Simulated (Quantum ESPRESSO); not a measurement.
ZrCl (P-3m1), Cl K edge of atom 3, with 3 Zr at 2.64 Å (pyramidal, site symmetry 3m). Method: Quantum ESPRESSO XSpectra, PBEsol, excited-electron core hole (neutral cell), 12-atom cell with 5.8 Å between holes, 6×6×3 k points, dipole transitions, Lorentzian half width 0.32 eV up to 4 eV, rising linearly to 2.5 eV at 25 eV.

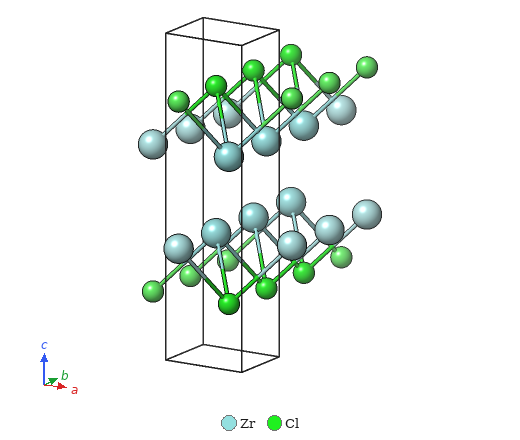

The structure (zirconium light teal, chlorine green). 1×3×1 cells are drawn. Some periodic images of atoms are drawn too.

```
Zr Cl
1.0
     3.34721    0.00000    0.00000
    -1.67361    2.89877    0.00000
     0.00000    0.00000    9.56815
Zr Cl
2 2
Direct
  0.33333 0.66667 0.36887
  0.66667 0.33333 0.63113
  0.33333 0.66667 0.81905
  0.66667 0.33333 0.18095
```

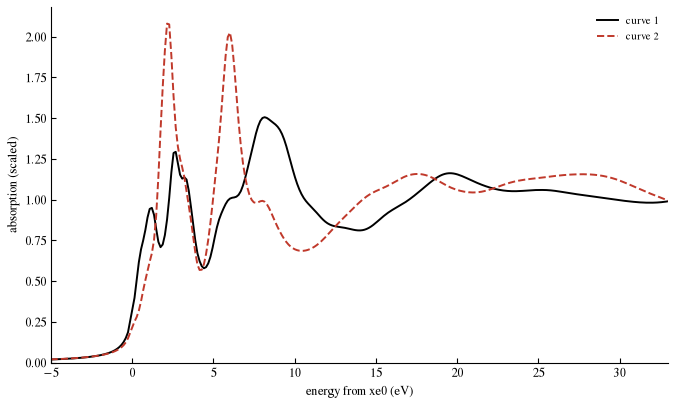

Energy from the energy zero of the input (xe0, at the border of filled and empty states); a common scale on which the isotropic spectrum has a mean of 1 over the first 20 eV.

Q: The curves are for the electric vector along different Cartesian axes of the cell as given, averaged over the symmetry-equivalent atoms. Which is which?

Curve 1: along x (⊥ c) (the other in-plane axis gives the same curve within 3 %), main maxima 1.2 eV (0.95), 2.7 eV (1.29), 8.2 eV (1.51) and 19.5 eV (1.16). Curve 2: along z (c), main maxima 2.1 eV (2.08), 6.0 eV (2.03) and 17.5 eV (1.16). A K edge sees empty p states; the first features are Cl p mixed into the empty d states of the Zr neighbours, and the broad ones above probably into the cations' higher empty bands. Each direction probes the empty orbitals that point along it. The unit cell's mesh shows no gap over 0.35 eV. That is right for a metallic compound; for a small-gap or correlated insulator it would be the fault of the functional or of the assumed magnetic order, and the hole would be screened too well. The holes are only 5.8 Å apart, so the shape is probably not converged with cell size; no larger cell was run here.

Run times and hardware (PBEsol, ZrCl, cutoff 51 Ry), on shared hosts:

| program | run | atoms | k-mesh | core hole | hardware | wall time |
| --- | --- | --- | --- | --- | --- | --- |
| Quantum ESPRESSO's pw.x | SCF | 4 | 9×9×3 | – | 4 MPI ranks of AMD EPYC 7571 | 40 s |
| Quantum ESPRESSO's pw.x | SCF | 12 | 5×5×3 | XCH | 4 MPI ranks of AMD EPYC 7571 | 2.9 min |
| Quantum ESPRESSO's xspectra.x | a stored spectrum broadened anew | 12 | 6×6×3 | XCH | 1 thread of AMD EPYC 7571 | 5.9 s |

Each time is that of one step. Some steps read the files of earlier runs, which need not all be listed here.

[Banner, clock and machine lines of the logs are left out without a mark of their own.]

[Logs are printed without paths, hosts, clocks, repeated set-up lines and the standing remarks that a program may print on its own settings, such as how far it seeks lower states.]

[Hosts, paths, dates, database ids (printed as entryN), source tags and the programs' standing remarks are cut or masked in the printed files.]

[Lists of maxima count a maximum above −3 eV only where it reaches 4 % of the highest in the window and stands out from its surroundings by 2 % of it (1.5 % where it reaches 55 %); shoulders and weaker maxima are passed over, and of the rest the first, up to two pre-edge ones and the few strongest are named.]

[This study's Quantum ESPRESSO runs used version 7.5.]
